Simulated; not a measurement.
# Si: S on a Si site

What does a S on a Si site cost in Si, and how do its neighbours move? It is set in a cell of 16 host atoms.

Computed with the unnamed code (DFT HSE06, scalar-relativistic, plane waves, PAW, unless a step's input says otherwise).

## Step 1: The structure to begin with

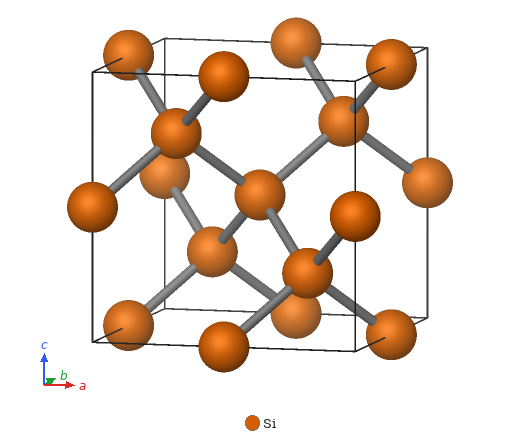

Start, viewed slightly off an axis; silicon orange. The cell drawn here is the conventional one.

As a file:

```
Si
1.0
     0.00000    2.72185    2.72185
     2.72185    0.00000    2.72185
     2.72185    2.72185    0.00000
Si
2
Direct
  0.75000 0.75000 0.75000
  0.50000 0.50000 0.50000
```

The structure comes from the Materials Project (structure only).

## Step 2: A first look at the start

input.yaml

```yaml
crystal:
  lattice:
    - [0.0, 2.72185119, 2.72185119]
    - [2.72185119, 0.0, 2.72185119]
    - [2.72185119, 2.72185119, 0.0]
  atoms:
    - { symbol: Si, position: [0.75, 0.75, 0.75] }
    - { symbol: Si, position: [0.5, 0.5, 0.5] }
basis:
  ecutwfc: 420
kpoints:
  mp_grid: { grid: [6, 6, 6] }
hamiltonian:
  xc: hse06
scf:
  occupations: { method: gaussian, width: 0.1 }
output:
  forces: true
  stress: true
  eigenvalues: true
```

Started as:

```bash
> dft run input.yaml --threads 8 --pin off --max-ram 20480MiB --backend cpu --events-out ev --progress --plain --runs-dir out
```

Log:

```text
Warning: output.stress: scf.convergence.dr2_threshold = 1e-7 eV (the SCF's general default) is looser than the 2e-10 eV advised for a printed stress (1e-10 eV for each atom of the cell: 2). What an SCF threshold leaves in a stress goes as its square root, and in the free energy as the threshold itself, and one threshold admits the most on a small cell: of the crystals measured, under no hybrid functional and no lock of the moments, on runs that ended without the residual-converged pass, on stresses that held no estimate of that error, the worst erred by over 100 MPa in a component at 1e-7 eV an atom and by under 5 at 1e-10. Set scf.convergence.dr2_threshold to 2e-10 eV or tighter. The threshold is an SCF's pass mark: one that does not reach it within its budget of iterations ends unconverged, or closes short of it on a stop that the run arms, and scf.convergence.dr2_threshold's page says what that costs each kind of run
Warning: output.stress: scf.exx.energy_threshold = 1e-6 eV is looser than the 2e-8 eV advised for a stress under a hybrid functional (1e-8 eV for each atom of the cell: 2). Every SCF of the exchange loop can meet its threshold on dr2 while the loop round them stops early: no threshold on dr2 bounds what that leaves in the stress. Set scf.exx.energy_threshold to 2e-8 eV or tighter. The threshold is the loop's pass mark: a loop that does not reach it within its budget of cycles ends unconverged, and scf.exx.energy_threshold's page has the law
Warning: RAYON_NUM_THREADS=8 ignored (pool sized by the plan → 8); use --threads N
Engine: dft, x86_64-unknown-linux-gnu
Pseudopotentials: kind: paw
Pseudopotential: Si, paw, valence charge 4, recommended cutoff 420 eV (normal), Si.paw
Functional definition: HSE06
  parameter a = 0.25
  parameter omega = 0.11/bohr
  exchange = pbe_x - a*pbe_x_sr(omega) + a*exact_x_sr(omega)
  correlation = pbe_c
Crystal: 2 atoms, lattice volume = 40.330 Å³
Basis set: ecut = 420 eV, 749 PW (Γ), exchange–correlation on 54×54×54 points (8 copies of the dense FFT grid, shifted against one another)
Bands: 8, of which v1, the nominal top of the filled ones, is band 4 counted from 1 (3 counted from 0)
Symmetry: 48 space group operations
Space group: Fd-3m (ITA 227), of the structure as read, at distance tolerance 3.4e-5 Å
k-points: 16 of 216
Non-local potential: Si, projectors of the file, l = 0: 2, l = 1: 2, l = 2: 2
PAW form: soft (Blöchl's): semilocal exchange-correlation on the pseudo side does not see the compensation charge
PAW frozen core: Si, regenerated for the run's functional, and the local potential with it (the file was generated under x = pbe(κ = 0.804, μ = 0.2195149727645171), c = pbe(β = 0.06672455060314922))
PAW one-centre angular grid: Si, 110 points (default); XC on 64 Gauss nodes
Initial density: superposition of atomic densities (neutral atoms: chi_scale 0, normalization atom), corrected by the library's trained network
Initial wavefunctions: pseudopotential atomic-orbital guess
Functional: x = pbe(κ = 0.804, μ = 0.2195149727645171), c = pbe(β = 0.06672455060314922), warm-up for x = pbe(κ = 0.804, μ = 0.2195149727645171) + 0.25 (exact − pbe) at short range (hse, ω = 0.20786987370883472 Å⁻¹), c = pbe(β = 0.06672455060314922); HSE06 as pw.x's `hse` composes it (authors' and Libxc's form: `xc: wpbeh`)
SCF iter   1: F=—  HF=-1271.586886 eV  |F-HF|=—  |Δ(HF+E_count)|=         —  Δρ=7.63e-4  dr2=9.94e-5  ethr=1.77e-3  ⟨swp⟩=7.4  Hψ=645  notcnv=0
preconditioner: auto → none  [insulator: Δε(μ)=0.714 eV  Ē_g=9.444 eV  σ=0.100 eV  W_gap=1.00  n_scr=8 (ndim 8)  ℏωp=16.5 eV  f_vac=0.000  D(μ)=0.00/eV (n_scr^D=0)]
SCF iter   2: F=-1271.587148 eV  HF=-1271.587103 eV  |F-HF|=4.54e-5  |Δ(HF+E_count)|=   2.17e-4  Δρ=3.70e-4  dr2=2.14e-5  ethr=1.24e-6  ⟨swp⟩=3.8  Hψ=297  notcnv=0
SCF 1 stopped early in 2 iterations: F = -1271.587148 eV  dr2 = 2.14e-5
Initial density: handed on by an earlier stage of this run
Initial wavefunctions: those handed on with the density
Functional: x = pbe(κ = 0.804, μ = 0.2195149727645171) + 0.25 (exact − pbe) at short range (hse, ω = 0.20786987370883472 Å⁻¹), c = pbe(β = 0.06672455060314922); HSE06 as pw.x's `hse` composes it (authors' and Libxc's form: `xc: wpbeh`)
Exchange kernel: α = 0.2500, screened, ω = 0.2079 Å⁻¹, Wigner–Seitz truncation, v(0) = 1046.4189 eV·Å³, q-mesh 6×6×6, nearest image of the exchange supercell L = 23.10 Å, pair-density grid 20×20×20, without the augmentation charges, whose exchange is taken in its separable form by FFT convolution over the k-point mesh (sized by the pseudopotential files, 24×24×24 at the most), smooth part of the exact exchange by density-matrix convolution
Frozen-core exchange: fock
SCF iter   1: F=—  HF=-1272.566431 eV  |F-HF|=—  |Δ(HF+E_count)|=         —  Δρ=2.84e-3  dr2=2.51e-3  ethr=2.67e-6  ⟨swp⟩=6.4  Hψ=658  notcnv=0
preconditioner: auto → none  [insulator: Δε(μ)=1.246 eV  Ē_g=10.808 eV  σ=0.100 eV  W_gap=1.00  n_scr=8 (ndim 8)  ℏωp=16.5 eV  f_vac=0.000  D(μ)=0.00/eV (n_scr^D=0)]
SCF iter   2: F=—  HF=-1272.565383 eV  |F-HF|=—  |Δ(HF+E_count)|=   1.05e-3  Δρ=1.31e-3  dr2=7.38e-4  ethr=2.67e-6  ⟨swp⟩=3.0  Hψ=256  notcnv=0
SCF iter   3: F=—  HF=-1272.567733 eV  |F-HF|=—  |Δ(HF+E_count)|=   2.35e-3  Δρ=4.53e-4  dr2=6.48e-5  ethr=2.67e-6  ⟨swp⟩=3.9  Hψ=272  notcnv=0
iter 4 solved again at ethr=7.82e-9 eV; its pass at ethr=6.65e-7 eV (dr2=6.25e-7 eV) is discarded
SCF iter   4: F=—  HF=-1272.567714 eV  |F-HF|=—  |Δ(HF+E_count)|=   1.92e-5  Δρ=4.82e-5  dr2=6.05e-6  ethr=7.82e-9  ⟨swp⟩=4.0  Hψ=545  notcnv=0  defer=1
eigensolver tolerance schedule: the retry pair's looser diagonalisation over-reported the residual by 0.37 of it (diagonalisation noise at 0.37 of the residual, at the tolerance the schedule requests for it); recorded, not acted on — ethr = c·dr2/N_el stays at c = 1.0e-1
SCF iter   5: F=-1272.567757 eV  HF=-1272.567758 eV  |F-HF|=9.20e-7  |Δ(HF+E_count)|=   4.38e-5  Δρ=7.26e-5  dr2=1.95e-6  ethr=5.71e-9  ⟨swp⟩=4.7  Hψ=351  notcnv=0
SCF 2 stopped early in 5 iterations: F = -1272.567757 eV  dr2 = 1.95e-6
hybrid outer 1: dexx = +3.054e-3 eV, tail = 5.35e-6 eV
Exchange kernel: α = 0.2500, screened, ω = 0.2079 Å⁻¹, Wigner–Seitz truncation, v(0) = 1046.4189 eV·Å³, q-mesh 6×6×6, nearest image of the exchange supercell L = 23.10 Å, pair-density grid 20×20×20, without the augmentation charges, whose exchange is taken in its separable form by FFT convolution over the k-point mesh (sized by the pseudopotential files, 24×24×24 at the most), smooth part of the exact exchange by density-matrix convolution
Frozen-core exchange: fock
SCF iter   1: F=—  HF=-1272.567746 eV  |F-HF|=—  |Δ(HF+E_count)|=         —  Δρ=1.49e-5  dr2=5.81e-8  ethr=3.34e-7  ⟨swp⟩=3.9  Hψ=306  notcnv=0
preconditioner: auto → none  [insulator: Δε(μ)=1.294 eV  Ē_g=10.821 eV  σ=0.100 eV  W_gap=1.00  n_scr=8 (ndim 8)  ℏωp=16.5 eV  f_vac=0.000  D(μ)=0.00/eV (n_scr^D=0)]
SCF iter   2: F=-1272.567746 eV  HF=-1272.567746 eV  |F-HF|=7.87e-10  |Δ(HF+E_count)|=   8.97e-9  Δρ=7.01e-6  dr2=8.06e-9  ethr=7.03e-10  ⟨swp⟩=3.8  Hψ=266  notcnv=0
SCF 3 converged in 2 iterations: F = -1272.567746 eV  dr2 = 8.06e-9
  Residual-converged pass: ⟨swp⟩=2.9  Hψ=241  notcnv=0  max |occ|·‖R‖ = 2.3e-6 eV (tolerance 2.4e-6 eV)  dr2=8.11e-9  dr2_onsite=1.62e-10  max |Δocc| = 8.1e-28
hybrid outer 2: dexx = +2.249e-8 eV, tail = 1.68e-8 eV, Δε = 8.93e-4 eV (about 9.75e-5 eV left of the loop's levels)
hybrid SCF converged: 2 outer / 7 inner (+2 warm-up), last move |dexx| = 2.25e-8 eV, tail = 1.68e-8 eV
Stability not checked: this state was not tested for a lower state beside it, because the functional holds exact exchange (a hybrid, or Hartree-Fock), whose exchange loop this test does not read (fock_operator; see scf.lower_state_search)
Free energy (F): -1272.567746 eV
Frozen-core exchange: fock
Harris-Foulkes:  -1272.567746 eV  (|F-HF|=7.87e-10)
Internal energy: -1272.567746 eV  (E = F + TS)
E sigma→0 (E₀):  -1272.567746 eV
Fermi energy:    6.462973 eV
--- Per-component energies (eV) ---
  E_band       = 2.097401
  E_kinetic    = 80.798503
  E_local      = -54.238859  (includes V_loc(G=0)·N_el)
  E_nonlocal   = 50.567771
  E_hartree    = 15.057068
  E_xc         = -89.947921
  E_vxc        = -76.328292  (∫ρ·V_xc dr)
  E_exx        = -11.159736  (= α·E_x^exact, valence–valence)
  E_paw        = -1035.540391  (= ΣΔE_a)
  E_vpaw       = -6.496172  (= ΣTr[D̂ρ^β])
  E_aug_tail   = 0.000012  (compensation charges beyond the density's cutoff)
  E_ewald      = -227.985960
  E_core_change = -0.118233  (= ΣΔE_core)
  E_smearing   = -0.000000  (= −TS)
  E_closure    = 0.000001  (closes the sum)
  Σ components = -1272.567746   (vs F -1272.567746, Δ=0.00e0)
--- Forces (eV/Å), atoms counted from 1 ---
  atom   1  Si     0.00000000     0.00000000    -0.00000000
  atom   2  Si    -0.00000000     0.00000000    -0.00000000
  max |Σ_I F_I| component: 1.85e-17 eV/Å
--- Stress (GPa, compression-positive) ---
       -0.158410       0.000000      -0.000000
        0.000000      -0.158410      -0.000000
       -0.000000      -0.000000      -0.158410
  P = ⅓ Tr σ = -0.1584 GPa (-1.584 kbar)
--- Band table (eV; the first three rows and the last of 16) ---
  k-point 0: bands = ["-7.4134", "5.8193", "5.8193", "5.8193", "9.1315", "9.1315", "9.1315", "10.0501"]
  k-point 1: bands = ["-7.0154", "3.2676", "5.3484", "5.3484", "8.8983", "9.8150", "9.8150", "12.2020"]
  k-point 2: bands = ["-5.8943", "-0.0296", "4.7396", "4.7396", "8.2681", "10.1294", "10.1294", "14.6406"]
  k-point 15: bands = ["-2.6889", "-2.6889", "1.8784", "1.8784", "9.2685", "9.2685", "13.5952", "13.5952"]
```

It took 22 s on 8 threads of AMD EPYC (Zen 3), shared host; peak memory 0.73 GiB.

Read-out: pressure -0.2 GPa, largest force 0.00 eV/Å, gap on this mesh 1.29 eV. By this gap the next run takes a mesh of 8×8×8 and a smearing of 0.02 eV.

## Step 3: The relaxation

Edit input.yaml of step 2 so:

```diff
@@ -11,3 +11,3 @@
 kpoints:
-  mp_grid: { grid: [6, 6, 6] }
+  mp_grid: { grid: [8, 8, 8] }
 hamiltonian:
@@ -15,3 +15,3 @@
 scf:
-  occupations: { method: gaussian, width: 0.1 }
+  occupations: { method: gaussian, width: 0.02 }
 output:
@@ -20 +20,6 @@
   eigenvalues: true
+relax:
+  adjacent_minimum: "off"
+  f_tol: 0.005
+  max_steps: 80
+  cell: { stress_tol: 0.05 }
```

Started as:

```bash
> dft run input.yaml --threads 8 --pin off --max-ram 20480MiB --backend cpu --events-out ev --progress --plain --runs-dir out
```

Log, shortened:

```text
Warning: RAYON_NUM_THREADS=8 ignored (pool sized by the plan → 8); use --threads N
[...]
[... 3 set-up lines as earlier in the session ...]
[...]
Crystal: 2 atoms, lattice volume = 40.330 Å³
Basis set: ecut = 420 eV, 749 PW (Γ), exchange–correlation on 54×54×54 points (8 copies of the dense FFT grid, shifted against one another)
[...]
  F+E_penalty+E_count = -1272.58451151 eV   max|allowed force component| = 9.136e-17 eV/Å   (the final SCF, on the basis selected at the relaxed cell)
  cell:  # Å, volume = 40.2562 Å³
    - [2.547686016447795e-35, 2.7202013341812936, 2.7202013341812936]
    - [2.7202013341812936, 9.553822561679232e-36, 2.7202013341812936]
    - [2.7202013341812936, 2.7202013341812936, -3.184607520559744e-36]
  atoms:
    - { symbol: Si, position: [0.75, 0.75, 0.75] }
    - { symbol: Si, position: [0.5000000000000001, 0.5000000000000001, 0.5000000000000001] }
```

It took 1.9 min on 8 threads of AMD EPYC (Zen 3), shared host; peak memory 1.4 GiB.

Relaxation path:

```
step  E - E(step 1) (eV/cell)  largest force component (eV/Å)  pressure (GPa)  volume (Å³)
   1                   0.0000                          0.0000           -0.22        40.33
   2                  -0.0001                          0.0000           -0.04        40.26
   3                  -0.0001                          0.0000           -0.04        40.26
```

Step 1 is the start. Step 3 repeats the geometry before it on a plane-wave basis chosen anew for that cell, so its energy need not be comparable with the rows above.

Lengths and angles in the start's conventional setting:

|  | before | after | change |
| --- | --- | --- | --- |
| a (Å) | 5.444 | 5.440 | -0.1 % |
| b (Å) | 5.444 | 5.440 | -0.1 % |
| c (Å) | 5.444 | 5.440 | -0.1 % |
| volume (Å³/atom) | 20.16 | 20.13 | -0.2 % |
| shortest distance (Å) | 2.357 | 2.356 | -0.1 % |
| space group (0.01 Å) | Fd-3m | Fd-3m | same |

The run keeps the 48 symmetry operations of the start, so it could not have lowered the symmetry.

## Step 4: Band edges over the zone of the host

input.yaml

```yaml
crystal:
  lattice:
    - [0.0, 2.7202013342, 2.7202013342]
    - [2.7202013342, 0.0, 2.7202013342]
    - [2.7202013342, 2.7202013342, 0.0]
  atoms:
    - { symbol: Si, position: [0.75, 0.75, 0.75] }
    - { symbol: Si, position: [0.5, 0.5, 0.5] }
basis:
  ecutwfc: 420
  xc_grid: 2
kpoints:
  mp_grid: { grid: [8, 8, 8] }
  band_path: { path: [VBM, CBM], npoints: 2 }
hamiltonian:
  xc: hse06
scf:
  occupations: { method: gaussian, width: 0.01 }
output:
  forces: true
  stress: true
  eigenvalues: true
```

Started as:

```bash
> dft run input.yaml --threads 8 --pin off --max-ram 20480MiB --backend cpu --events-out ev --progress --plain --runs-dir out
```

Log:

```text
Warning: output.stress: scf.convergence.dr2_threshold = 1e-7 eV (the SCF's general default) is looser than the 2e-10 eV advised for a printed stress (1e-10 eV for each atom of the cell: 2). What an SCF threshold leaves in a stress goes as its square root, and in the free energy as the threshold itself, and one threshold admits the most on a small cell: of the crystals measured, under no hybrid functional and no lock of the moments, on runs that ended without the residual-converged pass, on stresses that held no estimate of that error, the worst erred by over 100 MPa in a component at 1e-7 eV an atom and by under 5 at 1e-10. Set scf.convergence.dr2_threshold to 2e-10 eV or tighter. The threshold is an SCF's pass mark: one that does not reach it within its budget of iterations ends unconverged, or closes short of it on a stop that the run arms, and scf.convergence.dr2_threshold's page says what that costs each kind of run
Warning: output.stress: scf.exx.energy_threshold = 1e-6 eV is looser than the 2e-8 eV advised for a stress under a hybrid functional (1e-8 eV for each atom of the cell: 2). Every SCF of the exchange loop can meet its threshold on dr2 while the loop round them stops early: no threshold on dr2 bounds what that leaves in the stress. Set scf.exx.energy_threshold to 2e-8 eV or tighter. The threshold is the loop's pass mark: a loop that does not reach it within its budget of cycles ends unconverged, and scf.exx.energy_threshold's page has the law
Warning: RAYON_NUM_THREADS=8 ignored (pool sized by the plan → 8); use --threads N
[... 8 set-up lines as earlier in the session ...]
Crystal: 2 atoms, lattice volume = 40.256 Å³
Basis set: ecut = 420 eV, 749 PW (Γ), exchange–correlation on 54×54×54 points (8 copies of the dense FFT grid, shifted against one another)
Bands: 8, of which v1, the nominal top of the filled ones, is band 4 counted from 1 (3 counted from 0)
[... 2 set-up lines as earlier in the session ...]
k-points: 29 of 512
[... 7 set-up lines as earlier in the session ...]
SCF iter   1: F=—  HF=-1271.606181 eV  |F-HF|=—  |Δ(HF+E_count)|=         —  Δρ=9.97e-4  dr2=2.53e-4  ethr=1.77e-3  ⟨swp⟩=7.8  Hψ=1197  notcnv=0
preconditioner: auto → none  [insulator: Δε(μ)=0.615 eV  Ē_g=9.456 eV  σ=0.010 eV  W_gap=1.00  n_scr=8 (ndim 8)  ℏωp=16.6 eV  f_vac=0.000  D(μ)=0.00/eV (n_scr^D=0)]
SCF iter   2: F=—  HF=-1271.606372 eV  |F-HF|=—  |Δ(HF+E_count)|=   1.92e-4  Δρ=4.66e-4  dr2=4.79e-5  ethr=3.16e-6  ⟨swp⟩=4.7  Hψ=745  notcnv=0  defer=15
iter 3 solved again at ethr=4.98e-9 eV; its pass at ethr=5.99e-7 eV (dr2=3.99e-7 eV) is discarded
SCF iter   3: F=-1271.606421 eV  HF=-1271.606420 eV  |F-HF|=7.41e-7  |Δ(HF+E_count)|=   4.78e-5  Δρ=4.65e-5  dr2=3.55e-7  ethr=4.98e-9  ⟨swp⟩=3.6  Hψ=918  notcnv=0  defer=1
eigensolver tolerance schedule: the retry pair's looser diagonalisation over-reported the residual by 0.12 of it (diagonalisation noise at 0.12 of the residual, at the tolerance the schedule requests for it); recorded, not acted on — ethr = c·dr2/N_el stays at c = 1.0e-1
SCF 1 stopped early in 3 iterations: F = -1271.606421 eV  dr2 = 3.55e-7
[... 3 set-up lines as earlier in the session ...]
Exchange kernel: α = 0.2500, screened, ω = 0.2079 Å⁻¹, Wigner–Seitz truncation, v(0) = 1046.9292 eV·Å³, q-mesh 8×8×8, nearest image of the exchange supercell L = 30.78 Å, pair-density grid 20×20×20, without the augmentation charges, whose exchange is taken in its separable form by FFT convolution over the k-point mesh (sized by the pseudopotential files, 24×24×24 at the most), smooth part of the exact exchange by density-matrix convolution
Frozen-core exchange: fock
SCF iter   1: F=—  HF=-1272.583132 eV  |F-HF|=—  |Δ(HF+E_count)|=         —  Δρ=3.01e-3  dr2=2.76e-3  ethr=4.44e-8  ⟨swp⟩=9.5  Hψ=1532  notcnv=0
preconditioner: auto → none  [insulator: Δε(μ)=1.132 eV  Ē_g=10.819 eV  σ=0.010 eV  W_gap=1.00  n_scr=8 (ndim 8)  ℏωp=16.6 eV  f_vac=0.000  D(μ)=0.00/eV (n_scr^D=0)]
SCF iter   2: F=—  HF=-1272.582051 eV  |F-HF|=—  |Δ(HF+E_count)|=   1.08e-3  Δρ=1.39e-3  dr2=8.15e-4  ethr=4.44e-8  ⟨swp⟩=4.1  Hψ=682  notcnv=0
SCF iter   3: F=—  HF=-1272.584497 eV  |F-HF|=—  |Δ(HF+E_count)|=   2.45e-3  Δρ=4.64e-4  dr2=7.00e-5  ethr=4.44e-8  ⟨swp⟩=5.0  Hψ=789  notcnv=0
SCF iter   4: F=—  HF=-1272.584477 eV  |F-HF|=—  |Δ(HF+E_count)|=   2.02e-5  Δρ=4.26e-5  dr2=6.36e-6  ethr=4.44e-8  ⟨swp⟩=4.0  Hψ=534  notcnv=0
SCF iter   5: F=-1272.584522 eV  HF=-1272.584523 eV  |F-HF|=9.41e-7  |Δ(HF+E_count)|=   4.63e-5  Δρ=7.45e-5  dr2=2.06e-6  ethr=4.10e-9  ⟨swp⟩=5.0  Hψ=664  notcnv=0
SCF 2 stopped early in 5 iterations: F = -1272.584522 eV  dr2 = 2.06e-6
hybrid outer 1: dexx = +3.146e-3 eV, tail = 5.59e-6 eV
Exchange kernel: α = 0.2500, screened, ω = 0.2079 Å⁻¹, Wigner–Seitz truncation, v(0) = 1046.9292 eV·Å³, q-mesh 8×8×8, nearest image of the exchange supercell L = 30.78 Å, pair-density grid 20×20×20, without the augmentation charges, whose exchange is taken in its separable form by FFT convolution over the k-point mesh (sized by the pseudopotential files, 24×24×24 at the most), smooth part of the exact exchange by density-matrix convolution
Frozen-core exchange: fock
SCF iter   1: F=—  HF=-1272.584511 eV  |F-HF|=—  |Δ(HF+E_count)|=         —  Δρ=1.52e-5  dr2=6.51e-8  ethr=3.50e-7  ⟨swp⟩=3.7  Hψ=538  notcnv=0
preconditioner: auto → none  [insulator: Δε(μ)=1.181 eV  Ē_g=10.830 eV  σ=0.010 eV  W_gap=1.00  n_scr=8 (ndim 8)  ℏωp=16.6 eV  f_vac=0.000  D(μ)=0.00/eV (n_scr^D=0)]
SCF iter   2: F=-1272.584511 eV  HF=-1272.584511 eV  |F-HF|=5.84e-10  |Δ(HF+E_count)|=   9.12e-9  Δρ=7.06e-6  dr2=8.44e-9  ethr=7.89e-10  ⟨swp⟩=3.9  Hψ=473  notcnv=0
SCF 3 converged in 2 iterations: F = -1272.584511 eV  dr2 = 8.44e-9
  Residual-converged pass: ⟨swp⟩=3.1  Hψ=449  notcnv=0  max |occ|·‖R‖ = 2.4e-6 eV (tolerance 2.4e-6 eV)  dr2=8.48e-9  dr2_onsite=1.36e-10  max |Δocc| = 0.0e0
hybrid outer 2: dexx = +2.258e-8 eV, tail = 1.75e-8 eV, Δε = 9.30e-4 eV (about 1.03e-4 eV left of the loop's levels)
NSCF: frozen V_eff on 16 k-points
NSCF: frozen V_eff on 16 k-points
NSCF: frozen V_eff on 16 k-points
```

It took 14 min on 8 threads of AMD EPYC (Zen 3), shared host.

Time ran out before the run ended; nothing from it is used below.

(Continued in part 2 of 3.)
